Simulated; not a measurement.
System: ScHg, space group Pm-3m (No. 221).

The given structure:
```yaml
crystal:
  lattice:
    - [3.48000, 0.00000, 0.00000]
    - [0.00000, 3.48000, 0.00000]
    - [0.00000, 0.00000, 3.48000]
  atoms:
    - { symbol: Sc, position: [0.50000, 0.50000, 0.50000] }
    - { symbol: Hg, position: [0.00000, 0.00000, 0.00000] }
```

Calculation: one atom of a crystal moved over a plane, all else fixed, by plane-wave density functional theory with PAW datasets, free energies less that of the undisturbed cell. Level: PBEsol, no spin polarisation.

```json
{"setting": "wave cutoff", "value": "420 eV"}
{"setting": "k mesh", "value": "14×14×14"}
{"setting": "occupations", "value": "Gaussian"}
{"setting": "smearing width", "value": "0.15 eV"}
{"setting": "k shift", "value": "(0, 0, 0) (mesh steps)"}
{"setting": "start", "value": "as given"}
{"setting": "moved atom", "value": "2"}
{"setting": "direction 1", "value": "(0.7071, 0.7071, 0) (Cartesian unit vector)"}
{"setting": "direction 2", "value": "(0, 0, 1) (Cartesian unit vector)"}
```

What does the calculation give for the map of the energy change over displacement d2 and displacement d1? The grid: displacement d2 −0.3, −0.15, 0, 0.15, 0.3 Å; displacement d1 −0.3, −0.15, 0, 0.15, 0.3 Å.

At the origin the energy is lower than all eight neighbouring grid points, so a minimum lies at or close to the given structure. The energy change is least, 0.0000 eV/cell, at displacement d2 of 0 Å and displacement d1 of 0 Å, and largest, 0.2911 eV/cell, at displacement d2 of −0.3 Å and displacement d1 of −0.3 Å (and at equivalent points).

Energy change (eV/cell); rows displacement d1 (Å), columns displacement d2 (Å):
```
         -0.3   -0.15       0    0.15     0.3
 -0.3  0.2911  0.1697  0.1293  0.1697  0.2911
-0.15  0.1597  0.0630  0.0306  0.0630  0.1597
    0  0.1194  0.0300  0.0000  0.0300  0.1194
 0.15  0.1597  0.0630  0.0306  0.0630  0.1597
  0.3  0.2911  0.1697  0.1293  0.1697  0.2911
```

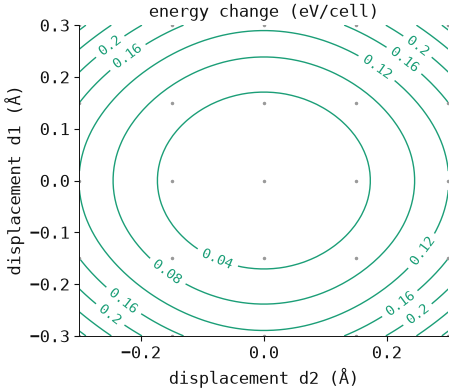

Note: reference crystal is not relaxed.

Cost: 9 of the runs behind this (PBEsol single point; inputs of 2 atoms) took 4.5 to 20 s of wall time each (median 16 s), on one thread of Arm Neoverse V1 or Intel Xeon 6975P-C (Granite Rapids). Launch command: `dft run input.yaml --threads 1 --pin off --max-ram 2560MiB --backend cpu --events-out ev --progress --plain --runs-dir out`. The hosts were shared, and the program was a development build.
